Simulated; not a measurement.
# AlCCl (quintet): one geometry, many settings

Aim: run AlCCl (quintet) at one geometry under a spread of methods and options, and see what each costs and gives.

Program: an electronic-structure code, Gaussian basis. Level of theory: the settings change from run to run. These are calculated values, not measurements.

20 further runs of the same task are left out: 8 that didn't finish, 12 set aside as unsound or not needed.

### Step 1. The system

The geometry is a PBE0/def2-TZVP stationary point (not a proven minimum) of the parent state, kept for this charge and spin.

3 atoms, charge 0, spin multiplicity 5.

Atoms are counted from 1 here; the program's logs count them from 0.

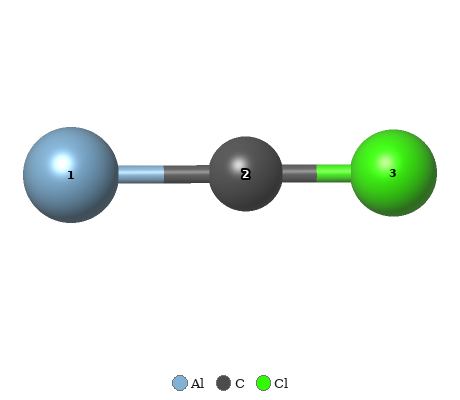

The geometry (aluminium light blue, carbon dark grey, chlorine green); atoms are numbered from 1 in the order of the file.

### Step 2. MRCISD+Q(6,6)/STO-3G

File in.yaml:

```yaml
crystal:
  periodic: [false, false, false]
  atoms:
    - {symbol: Al, position_ang: [0.000000, 0.000000, 1.845217]}
    - {symbol: C, position_ang: [0.000000, 0.000000, -0.099904]}
    - {symbol: Cl, position_ang: [0.000000, 0.000000, -1.745313]}
basis:
  gaussian: {orbitals: STO-3G}
magnetization: {spin_polarized: false, initial_magnetization: 4}
hamiltonian: {pseudopotentials: {relativity: none}}
correlation: {method: fic_mrcisd_q, electrons: outside_noble_gas, active_space: {window: {electrons: 6, orbitals: 6}}}
```

Command:

```bash
> dft run in.yaml --threads 1 --pin off --events-out ev --progress --plain --max-ram 2393MiB
```

Standard output:

```text
Functional definition: HF
  name "HF"
  cite "Fock, Z. Phys. 61, 126 (1930) doi:10.1007/BF01340294"
  parent pbe
  exchange = exact_x
  correlation = 0
256 factors; integrals over basis functions are off by at most 2.0e-5 eV
mean field evaluation 1: about -19878.5226 eV, gradient 1.3e1 eV
mean field evaluation 2: about -19878.6286 eV, gradient 1.3e1 eV
mean field evaluation 4: about -19883.1273 eV, gradient 9.7e0 eV
mean field evaluation 8: about -19883.9216 eV, gradient 6.1e-2 eV
mean field evaluation 16: about -19878.5226 eV, gradient 1.3e1 eV
mean field evaluation 32: about -19880.8477 eV, gradient 1.6e0 eV
mean field -19883.92054799 eV, -730.7206023331 hartree, gradient 2.8e-6 eV, S^2 6.000000; 5 other end points of the search recorded, 0 dependent functions left out
reference -19883.92054799 eV, -730.7206023331 hartree; 20, 16 occupied and 3, 7 virtual orbitals, 256 factors
state -19884.45095975 eV, -730.7400946057 hartree
contracted CI cycle   1: correlation 0.00000000 eV, 0.0000000000 hartree, residual 6.11e0 eV
contracted CI cycle   2: correlation -0.87797210 eV, -0.0322648796 hartree, residual 1.58e0 eV
contracted CI cycle   3: correlation -0.96304932 eV, -0.0353914098 hartree, residual 4.48e-1 eV
contracted CI cycle   4: correlation -0.96878514 eV, -0.0356021971 hartree, residual 1.30e-1 eV
contracted CI cycle   5: correlation -0.96922808 eV, -0.0356184750 hartree, residual 4.21e-2 eV
contracted CI cycle   6: correlation -0.96928005 eV, -0.0356203849 hartree, residual 1.33e-2 eV
contracted CI cycle   7: correlation -0.96928523 eV, -0.0356205753 hartree, residual 4.14e-3 eV
contracted CI cycle   8: correlation -0.96928567 eV, -0.0356205913 hartree, residual 1.16e-3 eV
state -19884.45095975 eV, -730.7400946057 hartree; corrected -19885.45392488 eV, -730.7769528945 hartree
state -19884.40992752 eV, -730.7385866992 hartree
contracted CI cycle   1: correlation 0.00000000 eV, 0.0000000000 hartree, residual 5.84e0 eV
contracted CI cycle   2: correlation -0.89527484 eV, -0.0329007434 hartree, residual 1.63e0 eV
contracted CI cycle   3: correlation -0.99925452 eV, -0.0367219262 hartree, residual 5.77e-1 eV
contracted CI cycle   4: correlation -1.00916784 eV, -0.0370862340 hartree, residual 1.79e-1 eV
contracted CI cycle   5: correlation -1.01011218 eV, -0.0371209380 hartree, residual 6.03e-2 eV
contracted CI cycle   6: correlation -1.01022125 eV, -0.0371249461 hartree, residual 1.80e-2 eV
contracted CI cycle   7: correlation -1.01023110 eV, -0.0371253081 hartree, residual 5.89e-3 eV
contracted CI cycle   8: correlation -1.01023219 eV, -0.0371253484 hartree, residual 2.29e-3 eV
contracted CI cycle   9: correlation -1.01023233 eV, -0.0371253535 hartree, residual 7.44e-4 eV
state -19884.40992752 eV, -730.7385866992 hartree; corrected -19885.46345989 eV, -730.7773032996 hartree
state -19884.40992752 eV, -730.7385866992 hartree; corrected -19885.46345989 eV, -730.7773032996 hartree
WARN: the results are in doubt because another end's mean lies 0.041 eV lower, and its corrected mean 0.010 eV higher
Total energy: -19885.46345989 eV, -730.7773032996 hartree
In doubt: another end's mean lies 0.041 eV lower, and its corrected mean 0.010 eV higher
```

It took 2.4 s on 1 thread of Arm Neoverse V1, shared host.

From the report: 14 determinants; active occupations 1.97, 1.00, 1.00, 1.00, 1.00, 0.02. The program marks this result as in doubt; its last lines say why.

### Step 3. CCSD(T)/cc-pVDZ

File in.yaml:

```yaml
crystal:
  periodic: [false, false, false]
  atoms:
    - {symbol: Al, position_ang: [0.000000, 0.000000, 1.845217]}
    - {symbol: C, position_ang: [0.000000, 0.000000, -0.099904]}
    - {symbol: Cl, position_ang: [0.000000, 0.000000, -1.745313]}
basis:
  gaussian: {orbitals: cc-pVDZ}
magnetization: {spin_polarized: false, initial_magnetization: 4}
hamiltonian: {xc: {name: PBE0}, pseudopotentials: {relativity: scalar}}
correlation: {method: ccsd_t, electrons: outside_noble_gas}
```

Launched as before.

Standard output:

```text
Functional definition: PBE0
  name "PBE0"
  cite "Adamo & Barone, J. Chem. Phys. 110, 6158 (1999) doi:10.1063/1.478522"
  cite "Perdew, Burke & Ernzerhof, Phys. Rev. Lett. 77, 3865 (1996) doi:10.1103/PhysRevLett.77.3865"
  parent pbe
  parameter a = 0.25
  parameter kappa = 0.804
  parameter beta = 0.06672455060314922
  exchange = (1 - a)*pbe_x(kappa = kappa, mu = beta*pi^2/3) + a*exact_x
  correlation = pbe_c(beta = beta)
510 factors; integrals over basis functions are off by at most 1.5e-3 eV
mean field evaluation 1: about -20183.6801 eV, gradient 2.7e1 eV
mean field evaluation 2: about -20183.7786 eV, gradient 2.7e1 eV
mean field evaluation 4: about -20186.4312 eV, gradient 6.1e0 eV
mean field evaluation 8: about -20186.6537 eV, gradient 3.7e-1 eV
mean field evaluation 16: about -20186.6543 eV, gradient 1.4e-5 eV
mean field evaluation 32: about -20186.5026 eV, gradient 3.1e0 eV
mean field -20186.65434327 eV, -741.8458641094 hartree, gradient 1.9e-6 eV, S^2 6.000000; 2 other end points of the search recorded, 0 dependent functions left out
11 core orbitals not correlated: weight in the atoms' cores, before any rotation towards them, 1.000 or more for the frozen orbitals, at most 0.000 for the correlated occupied ones
reference -20156.84880299 eV, -740.7505307072 hartree; 9, 5 occupied and 30, 34 virtual orbitals, 510 factors
second order -7.14042703 eV of doubles, -0.35242300 eV of singles
cycle   1  -7.65327201 eV  change   -1.6e-1 eV  update   7.8e-2
cycle   2  -7.85844261 eV  change   -2.1e-1 eV  update   2.6e-2
cycle   3  -7.91890204 eV  change   -6.0e-2 eV  update   1.1e-2
cycle   4  -7.91984112 eV  change   -9.4e-4 eV  update   3.3e-3
cycle   5  -7.91956879 eV  change    2.7e-4 eV  update   1.4e-3
cycle   6  -7.91937194 eV  change    2.0e-4 eV  update   4.7e-4
cycle   7  -7.91935696 eV  change    1.5e-5 eV  update   1.8e-4
cycle   8  -7.91937895 eV  change   -2.2e-5 eV  update   8.4e-5
cycle   9  -7.91937789 eV  change    1.1e-6 eV  update   3.5e-5
cycle  10  -7.91937066 eV  change    7.2e-6 eV  update   1.5e-5
perturbative correction -0.26473641 eV, -0.0097288836 hartree
Total energy: -20165.03291007 eV, -741.0512910947 hartree
Relativity: scalar
```

Run time: 4.6 s. Hardware: 1 thread of Arm Neoverse V1, shared host.

From the report: correlation -8.1841 eV; T1 0.019; largest double amplitude 0.03. The orbitals are Kohn-Sham ones, so correlation energy and T1 don't compare with those on Hartree-Fock orbitals.

### Step 4. MP2 on UHF/cc-pVDZ

File in.yaml:

```yaml
crystal:
  periodic: [false, false, false]
  atoms:
    - {symbol: Al, position_ang: [0.000000, 0.000000, 1.845217]}
    - {symbol: C, position_ang: [0.000000, 0.000000, -0.099904]}
    - {symbol: Cl, position_ang: [0.000000, 0.000000, -1.745313]}
basis:
  gaussian: {orbitals: cc-pVDZ}
magnetization: {spin_polarized: true, initial_magnetization: 4}
correlation: {method: mp2, electrons: outside_noble_gas}
output: {forces: true}
```

Launched as before.

Standard output:

```text
Functional definition: HF
  name "HF"
  cite "Fock, Z. Phys. 61, 126 (1930) doi:10.1007/BF01340294"
  parent pbe
  exchange = exact_x
  correlation = 0
511 factors; integrals over basis functions are off by at most 1.5e-3 eV
mean field evaluation 1: about -20110.1961 eV, gradient 1.2e1 eV
mean field evaluation 2: about -20110.2016 eV, gradient 1.2e1 eV
mean field evaluation 4: about -20112.3740 eV, gradient 3.1e0 eV
mean field evaluation 8: about -20112.5824 eV, gradient 1.8e-1 eV
mean field evaluation 16: about -20112.5831 eV, gradient 2.3e-2 eV
mean field -20112.58313170 eV, -739.1237972916 hartree, gradient 2.5e-6 eV, S^2 6.032061; 2 other end points of the search recorded, 0 dependent functions left out
11 core orbitals not correlated: weight in the atoms' cores, before any rotation towards them, 1.000 or more for the frozen orbitals, at most 0.000 for the correlated occupied ones
reference -20112.58313170 eV, -739.1237972916 hartree; 9, 5 occupied and 30, 34 virtual orbitals, 511 factors
second order -6.51105890 eV of doubles, -0.00000000 eV of singles
the calculation of the forces begins
Total energy: -20119.09419060 eV, -739.3630742927 hartree
Atom 0 at     0.000000     0.000000     1.845217 Å, force    -0.000000    -0.000000    -0.014719 eV/Å
Atom 1 at     0.000000     0.000000    -0.099904 Å, force     0.000000     0.000000     0.473242 eV/Å
Atom 2 at     0.000000     0.000000    -1.745313 Å, force     0.000000    -0.000000    -0.458523 eV/Å
Dipole moment:    -0.000000    -0.000000     0.139167 e Å
```

It took 1.4 s on 1 thread of Arm Neoverse V1, shared host.

From the report: ⟨S²⟩ of the determinant 6.032 (pure quintet: 6.00).

### Step 5. CCSD/6-31++G**

File in.yaml:

```yaml
crystal:
  periodic: [false, false, false]
  atoms:
    - {symbol: Al, position_ang: [0.000000, 0.000000, 1.845217]}
    - {symbol: C, position_ang: [0.000000, 0.000000, -0.099904]}
    - {symbol: Cl, position_ang: [0.000000, 0.000000, -1.745313]}
basis:
  gaussian: {orbitals: "6-31++G**"}
magnetization: {spin_polarized: false, initial_magnetization: 4}
hamiltonian: {xc: {name: PBE}}
correlation: {method: ccsd, electrons: outside_noble_gas}
```

The command is unchanged.

Standard output:

```text
Functional definition: PBE
  name "PBE"
  cite "Perdew, Burke & Ernzerhof, Phys. Rev. Lett. 77, 3865 (1996) doi:10.1103/PhysRevLett.77.3865"
  parent pbe
  parameter kappa = 0.804
  parameter beta = 0.06672455060314922
  exchange = pbe_x(kappa = kappa, mu = beta*pi^2/3)
  correlation = pbe_c(beta = beta)
545 factors; integrals over basis functions are off by at most 9.3e-4 eV
mean field evaluation 1: about -20126.7036 eV, gradient 6.1e1 eV
mean field evaluation 2: about -20126.6973 eV, gradient 6.1e1 eV
mean field evaluation 4: about -20130.3625 eV, gradient 3.3e1 eV
mean field evaluation 8: about -20139.1115 eV, gradient 1.4e0 eV
mean field evaluation 16: about -20139.1259 eV, gradient 4.5e-5 eV
mean field evaluation 32: about -20139.1000 eV, gradient 1.8e0 eV
mean field evaluation 64: about -20139.0105 eV, gradient 4.6e0 eV
mean field evaluation 96: about -20137.5638 eV, gradient 2.8e-1 eV
mean field -20139.12593322 eV, -740.0992272561 hartree, gradient 1.2e-6 eV, S^2 6.000000; 6 other end points of the search recorded, 0 dependent functions left out
11 core orbitals not correlated: weight in the atoms' cores, before any rotation towards them, 1.000 or more for the frozen orbitals, at most 0.000 for the correlated occupied ones
reference -20110.53535717 eV, -739.0485429655 hartree; 9, 5 occupied and 45, 49 virtual orbitals, 545 factors
second order -7.19783614 eV of doubles, -0.53068284 eV of singles
cycle   1  -7.71994235 eV  change    9.1e-3 eV  update   8.4e-2
cycle   2  -7.94734220 eV  change   -2.3e-1 eV  update   3.3e-2
cycle   3  -8.02102188 eV  change   -7.4e-2 eV  update   1.1e-2
cycle   4  -8.02452433 eV  change   -3.5e-3 eV  update   4.5e-3
cycle   5  -8.02610273 eV  change   -1.6e-3 eV  update   2.2e-3
cycle   6  -8.02639400 eV  change   -2.9e-4 eV  update   8.5e-4
cycle   7  -8.02654946 eV  change   -1.6e-4 eV  update   3.2e-4
cycle   8  -8.02666430 eV  change   -1.1e-4 eV  update   1.5e-4
cycle   9  -8.02664561 eV  change    1.9e-5 eV  update   4.8e-5
cycle  10  -8.02662704 eV  change    1.9e-5 eV  update   1.7e-5
cycle  11  -8.02663337 eV  change   -6.3e-6 eV  update   7.3e-6
Total energy: -20118.56199054 eV, -739.3435163013 hartree
```

It took 12 s on 1 thread of Arm Neoverse V1, shared host.

From the report: correlation -8.0266 eV; T1 0.028; largest double amplitude 0.03. The orbitals are Kohn-Sham ones, so correlation energy and T1 don't compare with those on Hartree-Fock orbitals.

### Step 6. CCSD(T) on ROHF/cc-pVDZ

Changes to in.yaml since step 5:

```diff
@@ -7,5 +7,6 @@
 basis:
-  gaussian: {orbitals: "6-31++G**"}
+  gaussian: {orbitals: cc-pVDZ}
 magnetization: {spin_polarized: false, initial_magnetization: 4}
-hamiltonian: {xc: {name: PBE}}
-correlation: {method: ccsd, electrons: outside_noble_gas}
+correlation: {method: ccsd_t, electrons: outside_noble_gas}
+accuracy: high
+output: {forces: true}
```

Launched as before.

Standard output:

```text
Functional definition: HF
  name "HF"
  cite "Fock, Z. Phys. 61, 126 (1930) doi:10.1007/BF01340294"
  parent pbe
  exchange = exact_x
  correlation = 0
1011 factors; integrals over basis functions are off by at most 3.3e-9 eV
mean field evaluation 1: about -20110.7040 eV, gradient 1.0e1 eV
mean field evaluation 2: about -20110.7102 eV, gradient 1.0e1 eV
mean field evaluation 4: about -20112.2644 eV, gradient 1.7e0 eV
mean field evaluation 8: about -20112.3023 eV, gradient 6.1e-4 eV
mean field evaluation 16: about -20112.2554 eV, gradient 1.7e0 eV
mean field evaluation 32: about -20112.3023 eV, gradient 1.5e-8 eV
mean field evaluation 64: about -20108.1281 eV, gradient 2.0e-1 eV
mean field evaluation 96: about -20112.3037 eV, gradient 7.1e-2 eV
mean field -20112.30230806 eV, -739.1134772131 hartree, gradient 1.5e-8 eV, S^2 6.000000; 3 other end points of the search recorded, 0 dependent functions left out
mean field evaluation 128: about -20112.5832 eV, gradient 1.2e-3 eV
determinant -20112.30230806 eV, -739.1134772131 hartree, with singles and doubles -20119.92135225 eV, -739.3934719225 hartree
determinant -20109.56002424 eV, -739.0127001414 hartree, with singles and doubles -20117.57881972 eV, -739.3073854399 hartree
11 core orbitals not correlated: weight in the atoms' cores, before any rotation towards them, 1.000 or more for the frozen orbitals, at most 0.000 for the correlated occupied ones
reference -20112.30230806 eV, -739.1134772131 hartree; 9, 5 occupied and 30, 34 virtual orbitals, 1011 factors
second order -6.68912524 eV of doubles, -0.15291584 eV of singles
cycle   1  -7.61896683 eV  change    7.7e-5 eV  update   8.8e-4
cycle   2  -7.61912629 eV  change   -1.6e-4 eV  update   5.7e-4
cycle   3  -7.61897921 eV  change    1.5e-4 eV  update   3.0e-4
cycle   4  -7.61900711 eV  change   -2.8e-5 eV  update   1.1e-4
cycle   5  -7.61913901 eV  change   -1.3e-4 eV  update   3.9e-5
cycle   6  -7.61918509 eV  change   -4.6e-5 eV  update   1.4e-5
cycle   7  -7.61918426 eV  change    8.4e-7 eV  update   6.2e-6
cycle   8  -7.61917634 eV  change    7.9e-6 eV  update   2.6e-6
cycle   9  -7.61917532 eV  change    1.0e-6 eV  update   8.0e-7
cycle  10  -7.61917530 eV  change    1.8e-8 eV  update   3.8e-7
cycle  11  -7.61917547 eV  change   -1.7e-7 eV  update   1.5e-7
cycle  12  -7.61917539 eV  change    8.3e-8 eV  update   5.0e-8
cycle  13  -7.61917533 eV  change    5.8e-8 eV  update   2.5e-8
cycle  14  -7.61917536 eV  change   -2.5e-8 eV  update   6.8e-8
cycle  15  -7.61917533 eV  change    2.7e-8 eV  update   2.0e-8
cycle  16  -7.61917533 eV  change   -1.7e-9 eV  update   6.3e-9
cycle  17  -7.61917533 eV  change   4.7e-10 eV  update   2.9e-9
cycle  18  -7.61917533 eV  change  -7.8e-10 eV  update   1.1e-9
cycle  19  -7.61917533 eV  change  -7.0e-10 eV  update  5.1e-10
perturbative correction -0.23312042 eV, -0.0085670173 hartree
the calculation of the forces begins
Total energy: -20120.15460381 eV, -739.4020437595 hartree
Atom 0 at     0.000000     0.000000     1.845217 Å, force    -0.000000    -0.000000     0.175140 eV/Å
Atom 1 at     0.000000     0.000000    -0.099904 Å, force    -0.000000    -0.000000     0.583796 eV/Å
Atom 2 at     0.000000     0.000000    -1.745313 Å, force     0.000000     0.000000    -0.758937 eV/Å
Dipole moment:     0.000000     0.000000     0.065256 e Å
```

Run time: 16 s. Hardware: 1 thread of Arm Neoverse V1, shared host; peak memory 0.25 GiB.

From the report: correlation -7.8523 eV; T1 0.029; largest double amplitude 0.03.

### Step 7. BCCD/6-31G*

File in.yaml:

```yaml
crystal:
  periodic: [false, false, false]
  atoms:
    - {symbol: Al, position_ang: [0.000000, 0.000000, 1.845217]}
    - {symbol: C, position_ang: [0.000000, 0.000000, -0.099904]}
    - {symbol: Cl, position_ang: [0.000000, 0.000000, -1.745313]}
basis:
  gaussian: {orbitals: "6-31G*"}
magnetization: {spin_polarized: true, initial_magnetization: 4}
hamiltonian: {xc: {name: PBE0}}
correlation: {method: bccd, electrons: outside_noble_gas}
```

Same command.

Standard output:

```text
Functional definition: PBE0
  name "PBE0"
  cite "Adamo & Barone, J. Chem. Phys. 110, 6158 (1999) doi:10.1063/1.478522"
  cite "Perdew, Burke & Ernzerhof, Phys. Rev. Lett. 77, 3865 (1996) doi:10.1103/PhysRevLett.77.3865"
  parent pbe
  parameter a = 0.25
  parameter kappa = 0.804
  parameter beta = 0.06672455060314922
  exchange = (1 - a)*pbe_x(kappa = kappa, mu = beta*pi^2/3) + a*exact_x
  correlation = pbe_c(beta = beta)
475 factors; integrals over basis functions are off by at most 8.8e-4 eV
mean field evaluation 1: about -20137.3917 eV, gradient 2.3e1 eV
mean field evaluation 2: about -20137.4495 eV, gradient 2.3e1 eV
mean field evaluation 4: about -20140.6743 eV, gradient 2.7e0 eV
mean field evaluation 8: about -20140.7499 eV, gradient 4.1e-1 eV
mean field evaluation 16: about -20140.7517 eV, gradient 1.3e-4 eV
mean field evaluation 32: about -20137.4514 eV, gradient 2.3e1 eV
mean field -20140.75165244 eV, -740.1589713354 hartree, gradient 2.7e-6 eV, S^2 6.010417; 2 other end points of the search recorded, 0 dependent functions left out
11 core orbitals not correlated: weight in the atoms' cores, before any rotation towards them, 1.000 or more for the frozen orbitals, at most 0.000 for the correlated occupied ones
reference -20111.04748923 eV, -739.0673634715 hartree; 9, 5 occupied and 33, 37 virtual orbitals, 475 factors
second order -6.78680909 eV of doubles, -0.22210562 eV of singles
cycle   1  -7.20708193 eV  change   -2.0e-1 eV  update   7.4e-2
cycle   2  -7.38327309 eV  change   -1.8e-1 eV  update   2.6e-2
cycle   3  -7.44651659 eV  change   -6.3e-2 eV  update   1.1e-2
cycle   4  -7.45203644 eV  change   -5.5e-3 eV  update   4.2e-3
cycle   5  -7.45099435 eV  change    1.0e-3 eV  update   1.7e-3
cycle   6  -7.45103073 eV  change   -3.6e-5 eV  update   5.4e-4
cycle   7  -7.45101851 eV  change    1.2e-5 eV  update   1.9e-4
cycle   8  -7.45103530 eV  change   -1.7e-5 eV  update   1.1e-4
cycle   9  -7.45100911 eV  change    2.6e-5 eV  update   5.0e-5
cycle  10  -7.45099414 eV  change    1.5e-5 eV  update   1.9e-5
cycle  11  -7.45099998 eV  change   -5.8e-6 eV  update   8.0e-6
Total energy: -20118.49848921 eV, -739.3411826703 hartree
```

It took 4.5 s on 1 thread of Arm Neoverse V1, shared host.

From the report: ⟨S²⟩ of the determinant 6.010 (pure quintet: 6.00); correlation -7.4510 eV; largest double amplitude 0.03.

(Continued in part 2 of 2.)
